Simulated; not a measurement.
# ZnBr2 (model structure): accuracy against cost in an optics calculation

Numerical settings are varied one series at a time, to find where the response of ZnBr2 (model structure) stops changing and what that costs.

Calculated with an electronic-structure code; DFT, PBE, plane-wave PAW, default files, scalar-relativistic, independent-particle optical response without local fields.

### Step 1. The structure

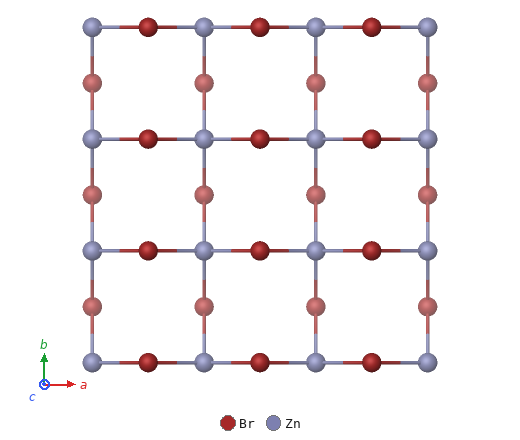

The cell as given, from above (bromine red, zinc blue). 3×3×1 cells are drawn. Some periodic images of atoms are drawn too.

The cell holds 3 atoms: 2 Br and 1 Zn. Cell: a = 4.068 Å, b = 4.068 Å, c = 29.665 Å, α = 90.0°, β = 90.0°, γ = 90.0°. All Cl replaced by Br in a single layer of ZnCl2. Vacuum lies along c. The height across the vacuum is the one that the program set for its solve, not the one typed.

### Step 2. Relaxation

Spectra hang on bond lengths, so the cell is first brought to its minimum.

Input file input.yaml:

```yaml
crystal:
  lattice:
    - [4.06773006, 0.0, 0.0]
    - [0.0, 4.06773006, 0.0]
    - [0.0, 0.0, 18.6675]
  atoms:
    - { symbol: Br, position: [0.5, 0.0, 0.57854864] }
    - { symbol: Br, position: [0.0, 0.5, 0.42145136] }
    - { symbol: Zn, position: [0.0, 0.0, 0.5] }
  periodic: [true, true, false]
kpoints:
  mp_grid: { grid: [6, 6, 1] }
scf:
  occupations: { method: fermi_dirac, width: 0.05 }
hamiltonian:
  xc: pbe
  pseudopotentials: { kind: paw }
output:
  forces: true
  stress: true
relax:
  f_tol: 0.02
  max_steps: 50
  cell: {}
```

Started as:

```console
$ dft run input.yaml --threads 4 --pin off --max-ram 8192MiB --backend cpu --events-out ev --progress --plain --runs-dir out
```

Numbers of over 12 decimals in the logs are rounded to 6 here.

Output:

```text
[...]
--- Relaxed structure (5 steps of the walk, 5 accepted, 1 SCFs on fresh bases) ---
  F+E_penalty+E_count = -8888.09422023 eV   max|allowed force component| = 2.938e-4 eV/Å   (the final SCF, on the basis selected at the relaxed cell)
  cell:  # Å, volume = 454.0044 Å³
    - [3.912066, 0, 0]
    - [0, 3.912066, 0.0]
    - [0, 0.0, 29.665227]
  atoms:
    - { symbol: Br, position: [0.5, 0, 0.364574] }
    - { symbol: Br, position: [0, 0.5, 0.264698] }
    - { symbol: Zn, position: [0, 0, 0.314636] }
[key lines of the parts left out:]
SCF converged after 7 iterations
Free energy (F): -8888.094220 eV
Fermi energy:    -5.236292 eV
P = ½ c Tr σ = -0.0005 N/m
```

Wall time 11 s (4 threads of Arm Neoverse V1, shared host); peak memory 0.64 GiB; 43 s of CPU time.

The relaxation ends with a largest force component of 2.9e-4 eV/Å.

### Step 3. Ground state and bands

The self-consistent density comes first; it also tells whether there is a gap, which decides the occupations and the need for a Drude term.

Input file input.yaml:

```yaml
crystal:
  lattice:
    - [3.9120663289, 0.0, 0.0]
    - [0.0, 3.9120663289, 0.0]
    - [0.0, 0.0, 17.96]
  atoms:
    - { symbol: Br, position: [0.5, 0.0, 0.5824850981] }
    - { symbol: Br, position: [0.0, 0.5, 0.4175149019] }
    - { symbol: Zn, position: [0.0, 0.0, 0.5] }
kpoints:
  mp_grid: { grid: [6, 6, 1] }
  band_path:
    path: [[0.5, 0.5, 0.0], [0.0, 0.0, 0.0], [0.0, 0.5, 0.0], [0.5, 0.5, 0.0]]
    npoints: 16
scf:
  occupations: { method: fermi_dirac, width: 0.05 }
  n_extra_bands: 7
hamiltonian:
  xc: pbe
  pseudopotentials: { kind: paw }
output:
  forces: true
  stress: true
  populations: true
  write_bands: true
```

Output:

```text
[...]
Crystal: 3 atoms, lattice volume = 274.865 Å³
Basis set: ecut = 420 eV, 5437 PW (Γ), exchange–correlation on 54×54×250 points (8 copies of the dense FFT grid, shifted against one another)
Bands: 20, of which v1, the nominal top of the filled ones, is band 13 counted from 1 (12 counted from 0)
[...]
k-points: 10 of 36
[...]
SCF 1 converged in 6 iterations: F = -8888.094215 eV  dr2 = 8.22e-8
[...]
SCF converged after 6 iterations
Free energy (F): -8888.094215 eV
[...]
Fermi energy:    -2.336044 eV
[...]
```

It took 4.3 s on 4 threads; peak memory 0.52 GiB; 16 s of CPU time.

There is a gap, 3.39 eV on the path, so no carriers' term is needed.

### Step 4. Spectrum

With the density converged, the vertical transitions are summed over the zone.

input.yaml, the sections that differ from step 3:

```yaml
kpoints:
  mp_grid: { grid: [6, 6, 1] }
scf:
  occupations: { method: fixed }
output:
  optics:
    e_range: [0, 15]
    de: 0.05
    sigma: 0.15
    nscf_kmesh: { grid: [14, 14, 1] }
    bands: { spectra_wanted_up_to: 15 }
# crystal, hamiltonian: as in step 3
```

Output:

```text
[...]
Crystal: 3 atoms, lattice volume = 274.865 Å³
Basis set: ecut = 420 eV, 5437 PW (Γ)
Bands: 17, of which v1, the nominal top of the filled ones, is band 13 counted from 1 (12 counted from 0)
[...]
k-points: 10 of 36
[...]
SCF 1 converged in 9 iterations: F = -8888.094474 eV  dr2 = 1.35e-12
[...]
SCF converged after 9 iterations
Free energy (F): -8888.094474 eV
[...]
Fermi energy:    -4.081430 eV
[...]
(head of the table of spectra)
# eps_inf(xx yy zz) = 1.982237 1.982237 1.935081
# eps_inf_bands = all
# eps_inf_summed_bands(xx yy zz) = 1.963258 1.963258 1.916332
# eps_inf_completed(xx yy zz) = 1.982237 1.982237 1.935081
# k_sum = mesh_cells
# eps2_relative_error = 0.0005
# eps_inf_relative_error = 0.0040
# f_sum_n_eff(xx yy zz) = 15.680298 15.680298 15.746863 of n_electrons = 26.000000
# f_sum_n_eff_momentum_only(xx yy zz) = 15.059803 15.059803 15.067863
# n_bands = 61
# n_bands_set_by = photon_energy
# valid_up_to_ev = 20.650473
# evaluated_top_ev = 36.950000
# all_electron_strengths = true
# band_completion = completed
# lanczos_steps = 8
# wanted_up_to_ev = 15.000000
# change_inside_cells = 0.0003 (estimated)
```

Elapsed: 39 s, on 4 threads; peak memory 1.1 GiB.

The absorbance of the free sheet, E ∥ x or y has structure finer than the step of the table below, so its rows give means over 1 eV, whole bins alone (the curve runs from 0 to 15 eV). Peaks (eV: height): 5.2: 10.4, 7.5: 11.3, 8.5: 12.6, 9.6: 17.2, 12.2: 8.19.

Absorbance of the free sheet, E ∥ x or y against photon energy; means over each step:

```csv
photon energy (eV),"absorbance of the free sheet, E ∥ x or y (%)"
2,0
3,0.108
4,1.37
5,5.60
6,4.70
7,8.24
8,9.54
9,11.2
10,13.0
11,6.69
12,7.30
13,5.00
14,3.87
```

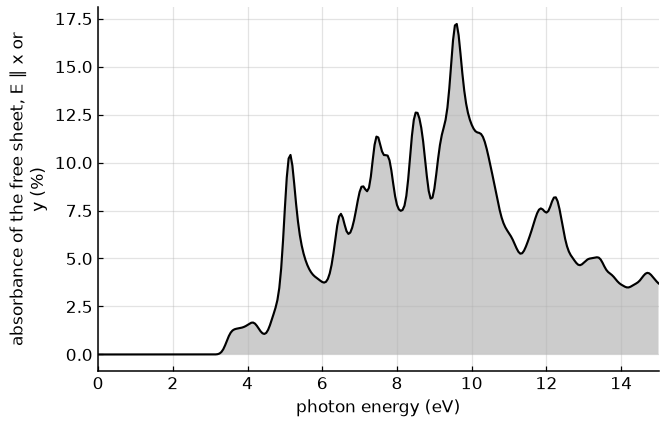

Absorbance of the free sheet, E ∥ x or y, plotted against photon energy.

### Step 5. K-mesh of the sum at mesh points

A plain sum over mesh points converges slowly, because sharp features of the joint density of states are sampled at few places.

Edit input.yaml of step 4 so:

```diff
@@ -21,3 +21,4 @@
     sigma: 0.15
-    nscf_kmesh: { grid: [14, 14, 1] }
+    nscf_kmesh: { grid: [6, 6, 1] }
+    kdotp_interpolation: "off"
     bands: { spectra_wanted_up_to: 15 }
```

The other runs of the series differ from it in this setting alone.

```csv
k-mesh of the sum at mesh points,static polarisability along x (Å),against the last (%),curve against the last (%),time,memory (GiB)
6×6×1,1.421,+1.20,27.1,8.2 s,0.63
8×8×1,1.406,+0.18,14.9,11 s,0.66
10×10×1,1.404,+0.03,11.4,15 s,0.69
14×14×1,1.404,+0.00,7.0,25 s,0.81
18×18×1,1.404,+0.00,3.7,38 s,1
25×25×1,1.404,+0.00,0.0,60 s,1.5
```

The curve's departure is the area between Im ε of a run and of the last, over the area under the last, as far as both reach. Times are for 4 threads of Arm Neoverse V1, shared host.

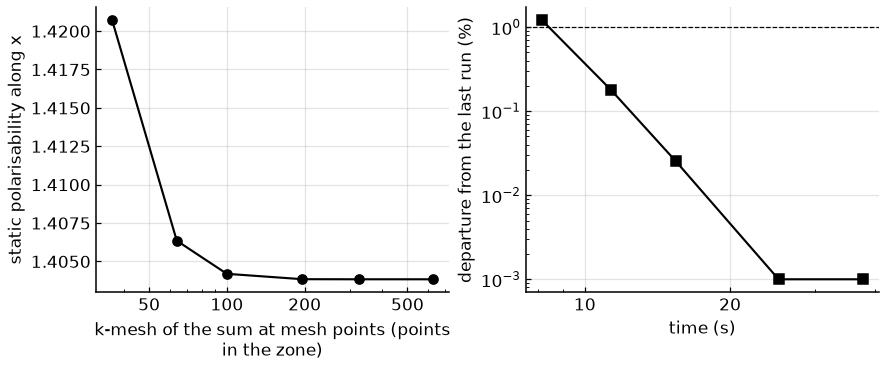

The result against the k-mesh of the sum at mesh points, and its departure from the last run against time; the dashed line marks 1 %.

The absorbance of the free sheet has structure finer than the step of the table below, so its rows give means over 1 eV, whole bins alone (the curve runs from 0 to 15 eV). Peaks (eV: height): 6×6×1 5.0: 14.0, 6.3: 11.4, 7.0: 11.2, 7.5: 12.7, 8.3: 14.4, 9.6: 17.5, 10.8: 11.7; 14×14×1 5.3: 9.60, 7.5: 11.9, 8.6: 12.8, 9.6: 17.4, 12.2: 7.98; 25×25×1 5.2: 10.4, 7.5: 11.4, 8.5: 12.6, 9.6: 17.3, 12.2: 8.36.

The runs together. Table of absorbance of the free sheet by photon energy; means over each step:

```csv
photon energy (eV),6×6×1 (%),14×14×1 (%),25×25×1 (%)
2,0,0,0
3,0.272,0.106,0.108
4,1.21,1.38,1.37
5,5.55,5.85,5.62
6,5.30,4.36,4.66
7,7.49,8.30,8.24
8,10.3,9.51,9.55
9,10.2,11.2,11.1
10,12.4,13.0,13.0
11,7.82,6.63,6.68
12,6.41,7.32,7.29
13,5.08,5.06,5.01
14,4.33,3.85,3.87
```

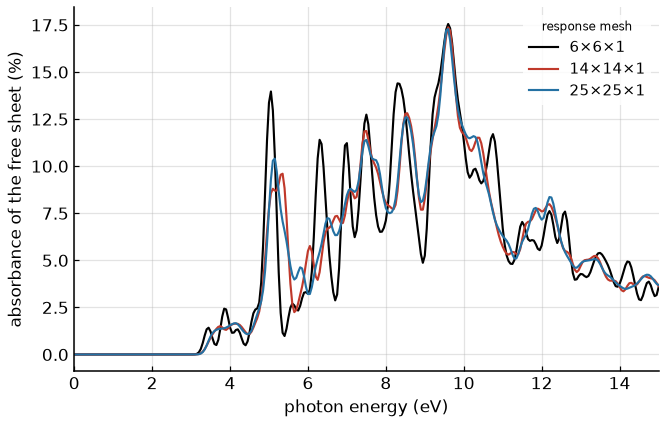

Absorbance of the free sheet, plotted against photon energy.

From 8×8×1 on, the result stays within 1 % of the last run, at 19 % of its time. The whole curve is within 5 % from 18×18×1 on.

### Step 6. K-mesh with k·p interpolation

Interpolation inside the mesh's cells should converge on much coarser meshes.

Edit input.yaml of step 5 so:

```diff
@@ -22,3 +22,2 @@
     nscf_kmesh: { grid: [6, 6, 1] }
-    kdotp_interpolation: "off"
     bands: { spectra_wanted_up_to: 15 }
```

The other runs of the series differ from it in this setting alone.

```csv
k-mesh with k·p interpolation,static polarisability along x (Å),against the last (%),main peak (eV),curve against the last (%),time,memory (GiB)
6×6×1,1.404,+0.03,9.58,0.1,14 s,0.88
8×8×1,1.404,+0.01,9.58,0.1,20 s,0.91
10×10×1,1.404,-0.00,9.58,0.1,25 s,0.95
14×14×1,1.404,+0.00,9.58,0.1,39 s,1.1
20×20×1,1.404,+0.00,9.58,0.0,63 s,1.4
```

Times are for 4 threads of Arm Neoverse V1, shared host.

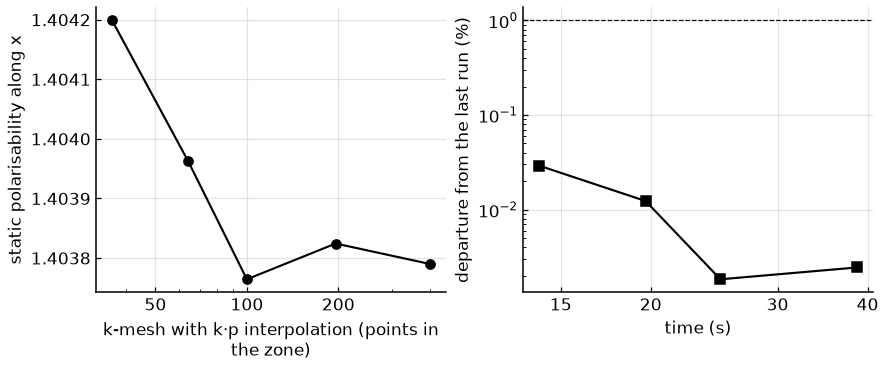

The result against the k-mesh with k·p interpolation, and its departure from the last run against time; the dashed line marks 1 %.

The absorbance of the free sheet has structure finer than the step of the table below, so its rows give means over 1 eV, whole bins alone (the curve runs from 0 to 15 eV). Peaks (eV: height): 6×6×1 5.2: 10.4, 7.5: 11.3, 8.5: 12.6, 9.6: 17.2, 12.2: 8.18; 10×10×1 5.2: 10.4, 7.5: 11.3, 8.5: 12.6, 9.6: 17.2, 12.2: 8.18; 20×20×1 5.2: 10.4, 7.5: 11.3, 8.5: 12.6, 9.6: 17.2, 12.2: 8.18.

The runs together. Table of absorbance of the free sheet by photon energy; means over each step:

```csv
photon energy (eV),6×6×1 (%),10×10×1 (%),20×20×1 (%)
2,0,0,0
3,0.108,0.108,0.108
4,1.37,1.37,1.37
5,5.60,5.60,5.60
6,4.70,4.70,4.70
7,8.24,8.24,8.24
8,9.54,9.54,9.54
9,11.2,11.1,11.1
10,13.0,13.0,13.0
11,6.69,6.69,6.69
12,7.29,7.29,7.29
13,5.00,5.00,5.00
14,3.87,3.87,3.87
```

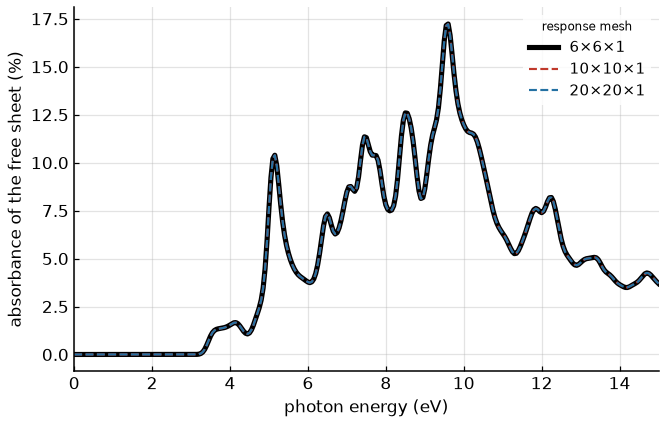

Absorbance of the free sheet against photon energy.

Even the cheapest run, 6×6×1, lies within 1 % of the last. The whole curve is within 5 % from 6×6×1 on.

### Step 7. Number of bands

Each empty band adds transitions at higher energy and a little to the static response.

Edit input.yaml of step 6 so:

```diff
@@ -21,3 +21,3 @@
     sigma: 0.15
-    nscf_kmesh: { grid: [6, 6, 1] }
-    bands: { spectra_wanted_up_to: 15 }
+    nscf_kmesh: { grid: [14, 14, 1] }
+    bands: { spectra_wanted_up_to: 6 }
```

The other runs of the series differ from it in this setting alone.

```csv
number of bands,polarisability from the summed bands alone (angstrom),against the last (%),main peak (eV),time,memory (GiB)
23 bands,1.194,-14.52,5.14,22 s,0.75
37 bands,1.338,-4.24,9.58,30 s,0.86
61 bands,1.377,-1.46,9.58,39 s,1.1
125 bands,1.391,-0.41,9.58,88 s,1.4
231 bands,1.397,+0.00,9.58,3.6 min,2.4
```

Times are for 4 threads of Arm Neoverse V1, shared host.

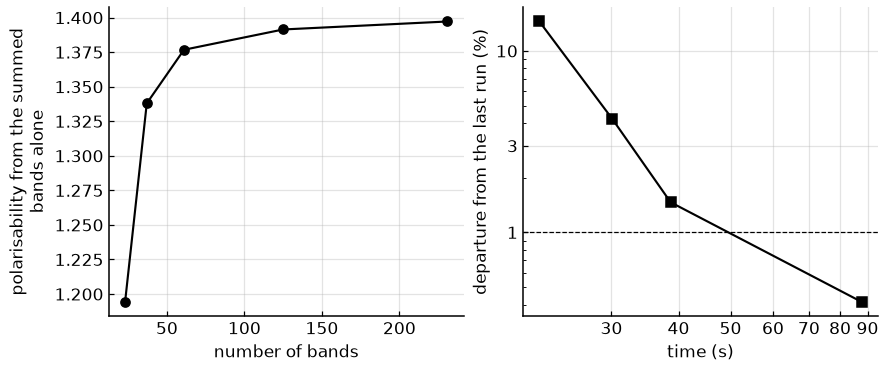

The result against the number of bands, and its departure from the last run against time; the dashed line marks 1 %.

The absorbance of the free sheet, 23 bands = 61 bands = 231 bands has structure finer than the step of the table below, so its rows give means over 0.5 eV, whole bins alone (the curve runs from 0 to 6.4 eV). Peaks (eV: height): 5.15: 10.4.

The runs together. Absorbance of the free sheet, 23 bands = 61 bands = 231 bands against photon energy; means over each step:

```csv
photon energy (eV),"absorbance of the free sheet, 23 bands = 61 bands = 231 bands (%)"
2.5,0
3.0,0.00466
3.5,0.830
4.0,1.52
4.5,1.46
5.0,6.97
5.5,5.68
6.0,3.97
```

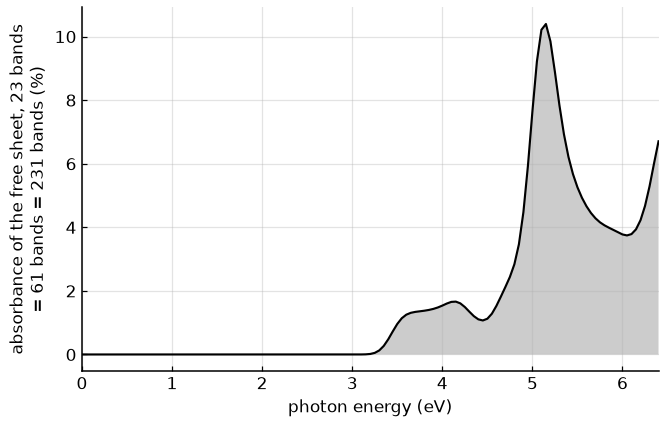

Absorbance of the free sheet, 23 bands = 61 bands = 231 bands, plotted against photon energy.

From 125 bands on, the result stays within 1 % of the last run, at 40 % of its time. With the program's estimate for the higher bands added, the runs give 1.404 to 1.404, so the estimate removes most of this error.

### Step 8. Basis size

The basis has to describe filled and empty states alike.

Edit input.yaml of step 7 so:

```diff
@@ -16,2 +16,4 @@
   pseudopotentials: { kind: paw }
+basis:
+  ecutwfc: 230.0
 output:
@@ -22,2 +24,2 @@
     nscf_kmesh: { grid: [14, 14, 1] }
-    bands: { spectra_wanted_up_to: 6 }
+    bands: { spectra_wanted_up_to: 15 }
```

The other runs of the series differ from it in this setting alone.

```csv
basis size,static polarisability along x (Å),against the last (%),main peak (eV),curve against the last (%),time,memory (GiB)
230 eV,1.365,-2.74,9.67,10.8,19 s,0.78
290 eV,1.396,-0.57,9.60,2.7,26 s,0.85
360 eV,1.404,+0.00,9.58,0.2,35 s,0.96
420 eV,1.404,+0.02,9.58,0.2,39 s,1.1
520 eV,1.404,-0.00,9.58,0.2,57 s,1.3
670 eV,1.404,+0.00,9.58,0.0,87 s,1.6
```

Times are for 4 threads of Arm Neoverse V1, shared host.

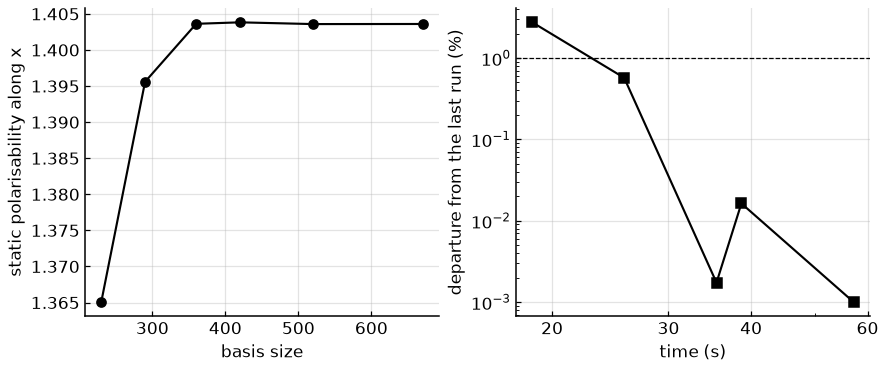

The result against the basis size, and its departure from the last run against time; the dashed line marks 1 %.

From 290 eV on, the result stays within 1 % of the last run, at 30 % of its time. The whole curve is within 5 % from 290 eV on.

### Step 9. K-mesh of the static perturbation run

This series holds local fields and the functional's kernel, unlike the sums above. Perturbation theory needs no empty bands, but the field response converges with the mesh more slowly than the energy.

Input file input.yaml:

```yaml
crystal:
  lattice:
    - [3.9120663289, 0.0, 0.0]
    - [0.0, 3.9120663289, 0.0]
    - [0.0, 0.0, 17.96]
  atoms:
    - { symbol: Br, position: [0.5, 0.0, 0.5824850981] }
    - { symbol: Br, position: [0.0, 0.5, 0.4175149019] }
    - { symbol: Zn, position: [0.0, 0.0, 0.5] }
  periodic: [true, true, false]
kpoints:
  mp_grid: { grid: [4, 4, 1] }
scf:
  occupations: { method: fixed }
hamiltonian:
  xc: pbe
  pseudopotentials: { kind: paw }
dielectric:
  field_mesh: kpoints
```

The other runs of the series differ from it in this setting alone.

```csv
k-mesh of the static perturbation run,static polarisability along x (Å),against the last (%),time,memory (GiB)
4×4×1,1.202,-3.03,17 s,0.8
5×5×1,1.223,-1.31,22 s,0.88
7×7×1,1.237,-0.22,39 s,1.2
10×10×1,1.24,+0.00,86 s,1.8
```

Times are for 4 threads of Arm Neoverse V1, shared host.

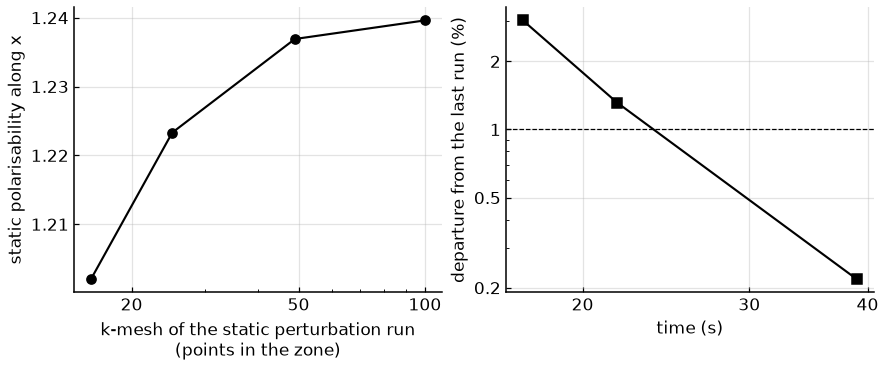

The result against the k-mesh of the static perturbation run, and its departure from the last run against time; the dashed line marks 1 %.

From 7×7×1 on, the result stays within 1 % of the last run, at 45 % of its time.

### Step 10. What came out

| Quantity | Value |
| --- | --- |
| k-mesh of the sum at mesh points | 8×8×1 (1.406 Å, 11 s) |
| k-mesh with k·p interpolation | 6×6×1 (1.404 Å, 14 s) |
| number of bands | 125 bands (1.391 angstrom, 88 s) |
| basis size | 290 eV (1.396 Å, 26 s) |
| k-mesh of the static perturbation run | 7×7×1 (1.237 Å, 39 s) |

What this shows: Settings that hold the static response within 1 %: number of bands (summed bands alone): 125 bands; k-mesh of the static perturbation run: 7×7×1; basis size: 290 eV; k-mesh of the sum at mesh points: 8×8×1; k-mesh with k·p interpolation: 6×6×1. The static response is most sensitive to the number of bands (summed bands alone), where the cheapest run is off by 14.5 %. For the whole curve within 5 %: k-mesh of the sum at mesh points: 18×18×1; k-mesh with k·p interpolation: 6×6×1; basis size: 290 eV. Converging each setting alone doesn't prove that they hold together. Convergence concerns the numerics only. In the base spectrum excitons and phonon-assisted transitions are missing, and so are local fields; PBE gaps are as a rule too small, which pulls the onset down and the polarisability up. In the base run ε includes the program's bounded estimate of what the bands above those summed add. In the base run the cell is 18.0 Å high, and the in-plane polarisability is (ε − 1) times that height over 4π; a run in another cell uses its own height.

[Logs are printed without paths, hosts, clocks, repeated set-up lines and the standing remarks that a program may print on its own settings, such as how far it seeks lower states.]

[Hosts, paths, dates, database ids (printed as entryN), source tags and the programs' standing remarks are cut or masked in the printed files.]
